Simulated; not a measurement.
## Run report: Ta2GaN3, geometry relaxation (part 1 of 3)

- system: Ta2GaN3 (P6₃mc, 12 atoms in the cell)
- method: DFT PBE, scalar-relativistic, plane waves, PAW, no spin polarisation

The structure derives from an entry of the Crystallography Open Database. It belongs to a series of runs on one base structure; here: superlattice of 1 and 2 planes along [0 0 1].

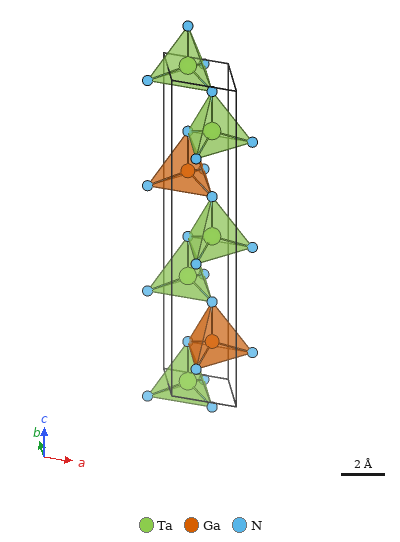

Fig. 1: The starting structure (polyhedral view of the cell of the calculation, seen at an oblique angle; polyhedra are completed across the faces of the cell).

### The input
```yaml
crystal:
  lattice:
    - [3.2988416351, 0.0, 0.0]
    - [-1.6494208175, 2.856880659, 0.0]
    - [0.0, 0.0, 16.1220843533]
  atoms:
    - { symbol: Ta, position: [0.3333333333, 0.6666666667, 0.3330438964] }
    - { symbol: Ga, position: [0.6666666667, 0.3333333333, 0.1663772297] }
    - { symbol: "N", position: [0.3333333333, 0.6666666667, 0.125289437] }
    - { symbol: "N", position: [0.6666666667, 0.3333333333, 0.2919561036] }
    - { symbol: Ga, position: [0.3333333333, 0.6666666667, 0.6663772297] }
    - { symbol: Ta, position: [0.6666666667, 0.3333333333, 0.499710563] }
    - { symbol: "N", position: [0.3333333333, 0.6666666667, 0.4586227703] }
    - { symbol: "N", position: [0.6666666667, 0.3333333333, 0.625289437] }
    - { symbol: Ta, position: [0.3333333333, 0.6666666667, 0.999710563] }
    - { symbol: Ta, position: [0.6666666667, 0.3333333333, 0.8330438964] }
    - { symbol: "N", position: [0.3333333333, 0.6666666667, 0.7919561036] }
    - { symbol: "N", position: [0.6666666667, 0.3333333333, 0.9586227703] }
basis:
  ecutwfc: 420
kpoints:
  mp_grid: { grid: [12, 12, 4] }
hamiltonian:
  xc: pbe
scf:
  occupations: { method: gaussian, width: 0.1 }
output:
  forces: true
  stress: true
  eigenvalues: true
  populations: true
  write_density: true
  write_potential: true
  elf: true
  volumetric_format: npy
relax:
  adjacent_minimum: "off"
  f_tol: 0.01
  max_steps: 45
  cell: { stress_tol: 0.05 }
```

Run on 2 threads of Arm Neoverse V2, 24 GiB of memory available, shared host.

Command:
```bash
dft run input.yaml --threads 2 --pin off --max-ram 5120MiB --backend cpu --events-out ev --progress --plain --runs-dir out
```

### What the program printed
```
Engine: dft, aarch64-unknown-linux-gnu
Pseudopotentials: kind: paw
Pseudopotential: Ta, paw, valence charge 13, recommended cutoff 420 eV (normal), Ta.paw
Pseudopotential: Ga, paw, valence charge 13, recommended cutoff 420 eV (normal), Ga.paw
Pseudopotential: N, paw, valence charge 5, recommended cutoff 420 eV (normal), N.paw
Functional definition: PBE
  parameter kappa = 0.804
  parameter beta = 0.06672455060314922
  exchange = pbe_x(kappa = kappa, mu = beta*pi^2/3)
  correlation = pbe_c(beta = beta)
Crystal: 12 atoms, lattice volume = 151.941 Å³
Basis set: ecut = 420 eV, 3005 PW (Γ), exchange–correlation on 48×48×216 points (8 copies of the dense FFT grid, shifted against one another)
Bands: 66, of which v1, the nominal top of the filled ones, is band 54 counted from 1 (53 counted from 0)
Symmetry: 12 space group operations
Space group: P63mc (ITA 186), of the structure as read, at distance tolerance 5.3e-5 Å
k-points: 57 of 576 (time reversal used)
Non-local potential: Ta, projectors of the file, l = 0: 3, l = 1: 2, l = 2: 2, l = 3: 1
Non-local potential: Ga, projectors of the file, l = 0: 2, l = 1: 2, l = 2: 3, l = 3: 1
Non-local potential: N, projectors of the file, l = 0: 2, l = 1: 2, l = 2: 1
PAW form: soft (Blöchl's): semilocal exchange-correlation on the pseudo side does not see the compensation charge
PAW one-centre angular grid: Ta, 590 points (default); XC on 64 Gauss nodes
PAW one-centre angular grid: Ga, 590 points (default); XC on 64 Gauss nodes
PAW one-centre angular grid: N, 110 points (default); XC on 64 Gauss nodes
Initial density: superposition of atomic densities (neutral atoms: chi_scale 0, normalization atom), corrected by the library's trained network
Initial wavefunctions: pseudopotential atomic-orbital guess
Functional: x = pbe(κ = 0.804, μ = 0.2195149727645171), c = pbe(β = 0.06672455060314922)
SCF iter   1: F=—  HF=-49603.451607 eV  |F-HF|=—  |Δ(HF+E_count)|=         —  Δρ=1.06e-2  dr2=2.64e-1  ethr=1.77e-3  ⟨swp⟩=6.2  Hψ=14998  notcnv=0
preconditioner: auto → Kerker (q_TF=auto, 2.577 Å⁻¹)  [metal: Δε(μ)=0.014 eV  Ē_g=11.625 eV  σ=0.100 eV  W_gap=0.08  n_scr=54 (ndim 8)  ℏωp=26.3 eV  f_vac=0.000  D(μ)=6.33/eV (n_scr^D=68)]
SCF iter   2: F=—  HF=-49603.422925 eV  |F-HF|=—  |Δ(HF+E_count)|=   2.87e-2  Δρ=4.84e-3  dr2=6.91e-2  ethr=2.45e-4  ⟨swp⟩=1.0  Hψ=4340  notcnv=0
SCF iter   3: F=—  HF=-49603.416301 eV  |F-HF|=—  |Δ(HF+E_count)|=   6.62e-3  Δρ=1.13e-3  dr2=4.98e-3  ethr=6.39e-5  ⟨swp⟩=2.2  Hψ=4640  notcnv=0
SCF iter   4: F=—  HF=-49603.416133 eV  |F-HF|=—  |Δ(HF+E_count)|=   1.67e-4  Δρ=4.73e-4  dr2=6.67e-4  ethr=4.61e-6  ⟨swp⟩=2.0  Hψ=5322  notcnv=0
SCF iter   5: F=—  HF=-49603.415946 eV  |F-HF|=—  |Δ(HF+E_count)|=   1.87e-4  Δρ=2.46e-4  dr2=2.29e-4  ethr=6.18e-7  ⟨swp⟩=2.0  Hψ=5440  notcnv=0
SCF iter   6: F=—  HF=-49603.415935 eV  |F-HF|=—  |Δ(HF+E_count)|=   1.11e-5  Δρ=7.13e-5  dr2=3.44e-5  ethr=2.12e-7  ⟨swp⟩=2.0  Hψ=5456  notcnv=0
SCF iter   7: F=—  HF=-49603.415835 eV  |F-HF|=—  |Δ(HF+E_count)|=   1.00e-4  Δρ=2.44e-5  dr2=3.81e-6  ethr=3.19e-8  ⟨swp⟩=2.0  Hψ=4740  notcnv=0  defer=26
SCF iter   8: F=—  HF=-49603.415835 eV  |F-HF|=—  |Δ(HF+E_count)|=   9.88e-8  Δρ=7.98e-6  dr2=2.53e-7  ethr=3.53e-9  ⟨swp⟩=2.0  Hψ=4558  notcnv=0  defer=26
SCF iter   9: F=-49603.415835 eV  HF=-49603.415835 eV  |F-HF|=9.74e-9  |Δ(HF+E_count)|=  1.46e-10  Δρ=2.21e-6  dr2=1.97e-8  ethr=9.26e-11  ⟨swp⟩=14.8  Hψ=25544  notcnv=0
SCF 1 converged in 9 iterations: F = -49603.415835 eV  dr2 = 1.97e-8
  greatest PAW one-centre occupation: 0.999 electrons in one spin orbital (limit 2), on the Ta atom at site 0 (counted from 0), in its partial waves of l = 0
relax step   1: F+E_penalty+E_count = -49603.41583491 eV  Δ(F+E_penalty+E_count) = +0.000e0 eV  max|allowed force component| = 3.303e0 eV/Å  Δτ_max = 0.0000 Å  P = +11.078 GPa  Ω = 151.941 Å³  (9 SCF iters, dr2 threshold 1.00e-7 eV, accepted)
Crystal: 12 atoms, lattice volume = 158.784 Å³
Basis set: ecut = 420 eV, 3153 PW (Γ), exchange–correlation on 48×48×216 points (8 copies of the dense FFT grid, shifted against one another)
Initial density: handed on by an earlier stage of this run
Initial wavefunctions: those handed on with the density
iter 1 solved again at ethr=1.00e-3 eV; its pass at ethr=3.10e-3 eV (dr2=1.08e0 eV) is discarded
SCF iter   1: F=—  HF=-49605.145129 eV  |F-HF|=—  |Δ(HF+E_count)|=         —  Δρ=1.82e-2  dr2=1.10e0  ethr=1.00e-3  ⟨swp⟩=1.3  Hψ=22375  notcnv=0
preconditioner: auto → Kerker (q_TF=auto, 2.559 Å⁻¹)  [metal: Δε(μ)=0.091 eV  Ē_g=11.390 eV  σ=0.100 eV  W_gap=0.48  n_scr=54 (ndim 8)  ℏωp=25.7 eV  f_vac=0.003  D(μ)=2.50/eV (n_scr^D=8)]
SCF iter   2: F=—  HF=-49605.037729 eV  |F-HF|=—  |Δ(HF+E_count)|=   1.07e-1  Δρ=9.50e-3  dr2=2.89e-1  ethr=1.00e-3  ⟨swp⟩=2.1  Hψ=4454  notcnv=0
SCF iter   3: F=—  HF=-49605.001547 eV  |F-HF|=—  |Δ(HF+E_count)|=   3.62e-2  Δρ=3.87e-3  dr2=5.27e-2  ethr=2.67e-4  ⟨swp⟩=2.0  Hψ=4433  notcnv=0
SCF iter   4: F=—  HF=-49604.995139 eV  |F-HF|=—  |Δ(HF+E_count)|=   6.41e-3  Δρ=1.25e-3  dr2=9.41e-3  ethr=4.88e-5  ⟨swp⟩=2.0  Hψ=5048  notcnv=0
SCF iter   5: F=—  HF=-49604.994407 eV  |F-HF|=—  |Δ(HF+E_count)|=   7.32e-4  Δρ=5.74e-4  dr2=1.74e-3  ethr=8.72e-6  ⟨swp⟩=1.9  Hψ=4298  notcnv=0
SCF iter   6: F=—  HF=-49604.994241 eV  |F-HF|=—  |Δ(HF+E_count)|=   1.66e-4  Δρ=3.04e-4  dr2=3.84e-4  ethr=1.61e-6  ⟨swp⟩=2.0  Hψ=5873  notcnv=0
SCF iter   7: F=—  HF=-49604.994285 eV  |F-HF|=—  |Δ(HF+E_count)|=   4.39e-5  Δρ=1.59e-4  dr2=8.46e-5  ethr=3.56e-7  ⟨swp⟩=2.0  Hψ=5794  notcnv=0
SCF iter   8: F=—  HF=-49604.994260 eV  |F-HF|=—  |Δ(HF+E_count)|=   2.55e-5  Δρ=5.30e-5  dr2=5.65e-6  ethr=7.83e-8  ⟨swp⟩=2.0  Hψ=5826  notcnv=0
SCF iter   9: F=—  HF=-49604.994260 eV  |F-HF|=—  |Δ(HF+E_count)|=   4.23e-7  Δρ=2.70e-5  dr2=1.35e-6  ethr=1.11e-9  ⟨swp⟩=14.5  Hψ=32710  notcnv=0
SCF iter  10: F=-49604.994260 eV  HF=-49604.994260 eV  |F-HF|=1.74e-7  |Δ(HF+E_count)|=   1.17e-7  Δρ=1.09e-5  dr2=2.79e-7  ethr=1.11e-9  ⟨swp⟩=10.4  Hψ=27442  notcnv=0
the search or the solves at the SCF's close seem to have found levels that the self-consistency loop had missed (the run counts 1). By its estimate they hold under 1e-12 electrons; where the run keeps them, the occupations were computed again with them
SCF 2 converged in 10 iterations: F = -49604.994260 eV  dr2 = 2.79e-7
[... from here on the iterations of each SCF are left out, up to the last one ...]
relax step   2: F+E_penalty+E_count = -49604.99425997 eV  Δ(F+E_penalty+E_count) = -1.578e0 eV  max|allowed force component| = 1.683e0 eV/Å  Δτ_max = 0.1297 Å  P = -2.427 GPa  Ω = 158.784 Å³  energy of the carried Pulay correction = -1.717e-2 eV  (10 SCF iters, dr2 threshold 1.20e-6 eV, accepted)
Crystal: 12 atoms, lattice volume = 156.712 Å³
Basis set: ecut = 420 eV, 3095 PW (Γ), exchange–correlation on 48×48×216 points (8 copies of the dense FFT grid, shifted against one another)
preconditioner: auto → Kerker (q_TF=auto, 2.564 Å⁻¹)  [metal: Δε(μ)=0.016 eV  Ē_g=11.261 eV  σ=0.100 eV  W_gap=0.09  n_scr=56 (ndim 8)  ℏωp=25.9 eV  f_vac=0.002  D(μ)=1.92/eV (n_scr^D=8)]
the search or the solves at the SCF's close seem to have found levels that the self-consistency loop had missed (the run counts 11). By its estimate they hold under 1e-12 electrons; where the run keeps them, the occupations were computed again with them
SCF 3 converged in 10 iterations: F = -49605.103834 eV  dr2 = 4.49e-7
relax step   3: F+E_penalty+E_count = -49605.10383410 eV  Δ(F+E_penalty+E_count) = -1.096e-1 eV  max|allowed force component| = 1.927e0 eV/Å  Δτ_max = 0.1171 Å  P = -2.939 GPa  Ω = 156.712 Å³  energy of the carried Pulay correction = -1.205e-2 eV  (10 SCF iters, dr2 threshold 1.20e-6 eV, accepted)
Crystal: 12 atoms, lattice volume = 155.946 Å³
Basis set: ecut = 420 eV, 3093 PW (Γ), exchange–correlation on 48×48×216 points (8 copies of the dense FFT grid, shifted against one another)
preconditioner: auto → Kerker (q_TF=auto, 2.566 Å⁻¹)  [metal: Δε(μ)=0.024 eV  Ē_g=11.428 eV  σ=0.100 eV  W_gap=0.14  n_scr=56 (ndim 8)  ℏωp=25.9 eV  f_vac=0.000  D(μ)=2.62/eV (n_scr^D=8)]
SCF 4 converged in 8 iterations: F = -49605.382437 eV  dr2 = 8.33e-7
relax step   4: F+E_penalty+E_count = -49605.38243723 eV  Δ(F+E_penalty+E_count) = -2.786e-1 eV  max|allowed force component| = 3.466e-1 eV/Å  Δτ_max = 0.0711 Å  P = -1.198 GPa  Ω = 155.946 Å³  energy of the carried Pulay correction = -1.014e-2 eV  (8 SCF iters, dr2 threshold 1.20e-6 eV, accepted)
Crystal: 12 atoms, lattice volume = 155.908 Å³
Basis set: ecut = 420 eV, 3105 PW (Γ), exchange–correlation on 48×48×216 points (8 copies of the dense FFT grid, shifted against one another)
preconditioner: auto → Kerker (q_TF=auto, 2.566 Å⁻¹)  [metal: Δε(μ)=0.014 eV  Ē_g=11.397 eV  σ=0.100 eV  W_gap=0.08  n_scr=56 (ndim 8)  ℏωp=25.9 eV  f_vac=0.001  D(μ)=2.64/eV (n_scr^D=8)]
the search or the solves at the SCF's close seem to have found levels that the self-consistency loop had missed (the run counts 2). By its estimate they hold under 1e-12 electrons; where the run keeps them, the occupations were computed again with them
SCF 5 converged in 9 iterations: F = -49605.392983 eV  dr2 = 3.56e-7
relax step   5: F+E_penalty+E_count = -49605.39298307 eV  Δ(F+E_penalty+E_count) = -1.055e-2 eV  max|allowed force component| = 2.544e-1 eV/Å  Δτ_max = 0.0224 Å  P = -1.684 GPa  Ω = 155.908 Å³  energy of the carried Pulay correction = -1.005e-2 eV  (9 SCF iters, dr2 threshold 1.20e-6 eV, accepted)
Crystal: 12 atoms, lattice volume = 154.887 Å³
Basis set: ecut = 420 eV, 3081 PW (Γ), exchange–correlation on 48×48×216 points (8 copies of the dense FFT grid, shifted against one another)
preconditioner: auto → Kerker (q_TF=auto, 2.569 Å⁻¹)  [metal: Δε(μ)=0.020 eV  Ē_g=11.413 eV  σ=0.100 eV  W_gap=0.11  n_scr=56 (ndim 8)  ℏωp=26.0 eV  f_vac=0.001  D(μ)=2.57/eV (n_scr^D=8)]
SCF 6 converged in 7 iterations: F = -49605.407157 eV  dr2 = 1.19e-6
  Residual-converged pass: ⟨swp⟩=1.1  Hψ=4012  notcnv=0  max |occ|·‖R‖ = 7.1e-9 eV (tolerance 1.0e-8 eV)  dr2=1.19e-6  dr2_onsite=8.41e-8  max |Δocc| = 4.2e-11
relax step   6: F+E_penalty+E_count = -49605.40715703 eV  Δ(F+E_penalty+E_count) = -1.417e-2 eV  max|allowed force component| = 9.054e-2 eV/Å  Δτ_max = 0.0071 Å  P = -0.300 GPa  Ω = 154.887 Å³  energy of the carried Pulay correction = -7.486e-3 eV  (7 SCF iters, dr2 threshold 1.20e-6 eV, accepted)
Crystal: 12 atoms, lattice volume = 154.687 Å³
preconditioner: auto → Kerker (q_TF=auto, 2.570 Å⁻¹)  [metal: Δε(μ)=0.015 eV  Ē_g=11.425 eV  σ=0.100 eV  W_gap=0.08  n_scr=56 (ndim 8)  ℏωp=26.0 eV  f_vac=0.001  D(μ)=2.50/eV (n_scr^D=8)]
SCF 7 converged in 7 iterations: F = -49605.408636 eV  dr2 = 2.58e-7
relax step   7: F+E_penalty+E_count = -49605.40863596 eV  Δ(F+E_penalty+E_count) = -1.479e-3 eV  max|allowed force component| = 2.559e-2 eV/Å  Δτ_max = 0.0034 Å  P = +0.013 GPa  Ω = 154.687 Å³  energy of the carried Pulay correction = -6.980e-3 eV  (7 SCF iters, dr2 threshold 7.17e-7 eV, accepted)
Crystal: 12 atoms, lattice volume = 154.714 Å³
preconditioner: auto → Kerker (q_TF=auto, 2.570 Å⁻¹)  [metal: Δε(μ)=0.016 eV  Ē_g=11.427 eV  σ=0.100 eV  W_gap=0.09  n_scr=56 (ndim 8)  ℏωp=26.0 eV  f_vac=0.001  D(μ)=2.51/eV (n_scr^D=8)]
SCF 8 converged in 7 iterations: F = -49605.408636 eV  dr2 = 1.21e-8
relax step   8: F+E_penalty+E_count = -49605.40863642 eV  Δ(F+E_penalty+E_count) = -4.543e-7 eV  max|allowed force component| = 3.105e-3 eV/Å  Δτ_max = 0.0013 Å  P = +0.014 GPa  Ω = 154.714 Å³  energy of the carried Pulay correction = -7.049e-3 eV  (7 SCF iters, dr2 threshold 4.09e-8 eV, accepted)
Basis set: ecut = 420 eV, 3081 PW (Γ), exchange–correlation on 48×48×240 points (8 copies of the dense FFT grid, shifted against one another)
Initial wavefunctions: pseudopotential atomic-orbital guess (no wavefunctions were taken with the density)
preconditioner: auto → Kerker (q_TF=auto, 2.570 Å⁻¹)  [metal: Δε(μ)=0.015 eV  Ē_g=11.428 eV  σ=0.100 eV  W_gap=0.08  n_scr=56 (ndim 8)  ℏωp=26.0 eV  f_vac=0.001  D(μ)=2.51/eV (n_scr^D=8)]
SCF 9 converged in 8 iterations: F = -49605.436302 eV  dr2 = 2.74e-11
relax step   9: F+E_penalty+E_count = -49605.43630160 eV  Δ(F+E_penalty+E_count) = -2.767e-2 eV  max|allowed force component| = 5.821e-3 eV/Å  Δτ_max = 0.0000 Å  P = +0.227 GPa  Ω = 154.714 Å³  stress off target by 7.14e-1 GPa  SCF on the basis re-selected at this cell (its energy is not comparable with the rows above)  (8 SCF iters)
basis re-selected at this cell: Δ(F+E_penalty+E_count) = -2.767e-2 eV, ΔP = +0.212 GPa vs the last step (what re-selecting the basis moved, of the pressure what is left beyond the Pulay correction that the steps carried, after the strain that the cell walked since its last selection, with what the two solves' SCF thresholds leave and, on support functions, any second-order correction that the steps lacked; it is no measure of the basis error at this ecutwfc). The dense FFT grid was sized anew with the basis: this SCF ran on 24×24×120 points, the steps before it on 24×24×108, so part of this shift can come from that change (see relax.cell in the input reference). This SCF's stress stands 7.14e-1 GPa from its target on what of the cell is left free (relax.cell.stress_tol is 5.00e-2 GPa) and its largest allowed force component is 5.82e-3 eV/Å (relax.f_tol is 1.00e-2 eV/Å): not within both, so this SCF does not close the relaxation
Crystal: 12 atoms, lattice volume = 154.830 Å³
preconditioner: auto → Kerker (q_TF=auto, 2.569 Å⁻¹)  [metal: Δε(μ)=0.057 eV  Ē_g=11.421 eV  σ=0.100 eV  W_gap=0.29  n_scr=56 (ndim 8)  ℏωp=26.0 eV  f_vac=0.001  D(μ)=2.53/eV (n_scr^D=8)]
SCF 10 converged in 7 iterations: F = -49605.436804 eV  dr2 = 6.74e-7
relax step  10: F+E_penalty+E_count = -49605.43680379 eV  Δ(F+E_penalty+E_count) = -5.022e-4 eV  max|allowed force component| = 1.029e-2 eV/Å  Δτ_max = 0.0034 Å  P = -0.070 GPa  Ω = 154.830 Å³  energy of the carried Pulay correction = -2.735e-4 eV  (7 SCF iters, dr2 threshold 1.20e-6 eV, accepted)
Crystal: 12 atoms, lattice volume = 154.775 Å³
preconditioner: auto → Kerker (q_TF=auto, 2.569 Å⁻¹)  [metal: Δε(μ)=0.054 eV  Ē_g=11.419 eV  σ=0.100 eV  W_gap=0.28  n_scr=56 (ndim 8)  ℏωp=26.0 eV  f_vac=0.001  D(μ)=2.52/eV (n_scr^D=8)]
SCF 11 converged in 6 iterations: F = -49605.436968 eV  dr2 = 5.94e-9
relax step  11: F+E_penalty+E_count = -49605.43696788 eV  Δ(F+E_penalty+E_count) = -1.641e-4 eV  max|allowed force component| = 2.763e-3 eV/Å  Δτ_max = 0.0006 Å  P = -0.011 GPa  Ω = 154.775 Å³  energy of the carried Pulay correction = -1.327e-4 eV  (6 SCF iters, dr2 threshold 2.03e-8 eV, accepted)
iter 1 solved again at ethr=1.30e-7 eV; its pass at ethr=3.10e-3 eV (dr2=1.41e-4 eV) is discarded
SCF iter   1: F=—  HF=-49605.437050 eV  |F-HF|=—  |Δ(HF+E_count)|=         —  Δρ=7.44e-5  dr2=2.19e-7  ethr=1.30e-7  ⟨swp⟩=3.1  Hψ=23553  notcnv=0
preconditioner: auto → Kerker (q_TF=auto, 2.569 Å⁻¹)  [metal: Δε(μ)=0.009 eV  Ē_g=11.418 eV  σ=0.100 eV  W_gap=0.05  n_scr=56 (ndim 8)  ℏωp=26.0 eV  f_vac=0.001  D(μ)=2.52/eV (n_scr^D=8)]
SCF iter   2: F=—  HF=-49605.437034 eV  |F-HF|=—  |Δ(HF+E_count)|=   1.64e-5  Δρ=3.78e-5  dr2=5.68e-8  ethr=2.03e-10  ⟨swp⟩=3.0  Hψ=7356  notcnv=0
SCF iter   3: F=—  HF=-49605.437048 eV  |F-HF|=—  |Δ(HF+E_count)|=   1.44e-5  Δρ=4.22e-6  dr2=7.73e-9  ethr=5.26e-11  ⟨swp⟩=2.5  Hψ=5406  notcnv=0
SCF iter   4: F=—  HF=-49605.437048 eV  |F-HF|=—  |Δ(HF+E_count)|=   1.52e-7  Δρ=6.42e-7  dr2=8.09e-10  ethr=7.16e-12  ⟨swp⟩=2.0  Hψ=5009  notcnv=0
SCF iter   5: F=—  HF=-49605.437048 eV  |F-HF|=—  |Δ(HF+E_count)|=  1.46e-10  Δρ=3.98e-7  dr2=4.34e-10  ethr=1.00e-12  ⟨swp⟩=1.1  Hψ=3772  notcnv=0
SCF iter   6: F=—  HF=-49605.437048 eV  |F-HF|=—  |Δ(HF+E_count)|=  2.33e-10  Δρ=1.71e-7  dr2=1.35e-10  ethr=1.00e-12  ⟨swp⟩=2.0  Hψ=4147  notcnv=0
SCF iter   7: F=-49605.437048 eV  HF=-49605.437048 eV  |F-HF|=7.28e-12  |Δ(HF+E_count)|=  1.46e-11  Δρ=2.23e-7  dr2=2.28e-11  ethr=1.00e-12  ⟨swp⟩=7.2  Hψ=17546  notcnv=0
SCF 12 converged in 7 iterations: F = -49605.437048 eV  dr2 = 2.28e-11
relax step  12: F+E_penalty+E_count = -49605.43704817 eV  Δ(F+E_penalty+E_count) = -8.029e-5 eV  max|allowed force component| = 2.792e-3 eV/Å  Δτ_max = 0.0000 Å  P = -0.011 GPa  Ω = 154.775 Å³  stress off target by 1.77e-2 GPa  SCF on the basis re-selected at this cell (its energy is not comparable with the rows above)  (7 SCF iters)
```

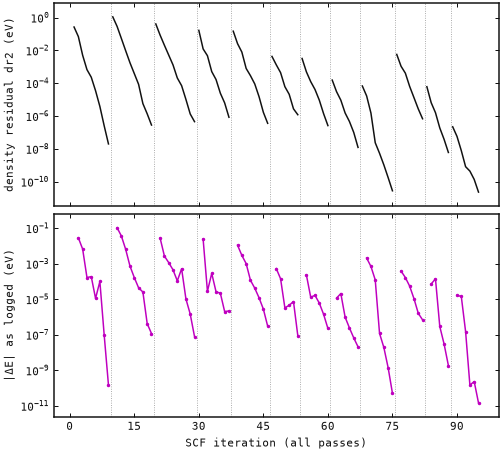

Fig. 2: Convergence of the self-consistent field: density residual dr2 and size of the energy change against the SCF iteration. The dotted lines part the SCF passes of the relaxation: geometry steps, rejected trials and re-solves on a re-selected basis. The 12 passes take 6 to 10 iterations each, 95 in all.

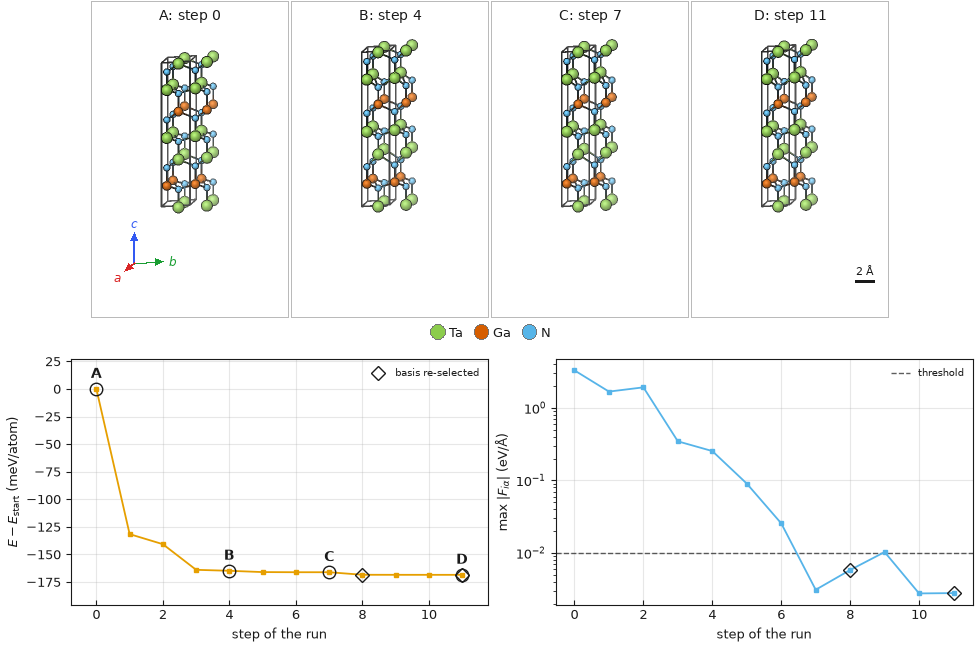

Fig. 3: Frames of the relaxation (ball-and-stick view of the cell of the calculation, repeated 2 × 2 × 1, seen slightly off an axis) above the curves, on which the letters mark them (the first geometry is step 0 here and step 1 in the log).

Timing: the PBE cell relaxation behind this (12 atoms in its input) needed 6.8 min of wall time on 2 threads of Arm Neoverse V2. The machine was shared with other jobs. The program was a development build.
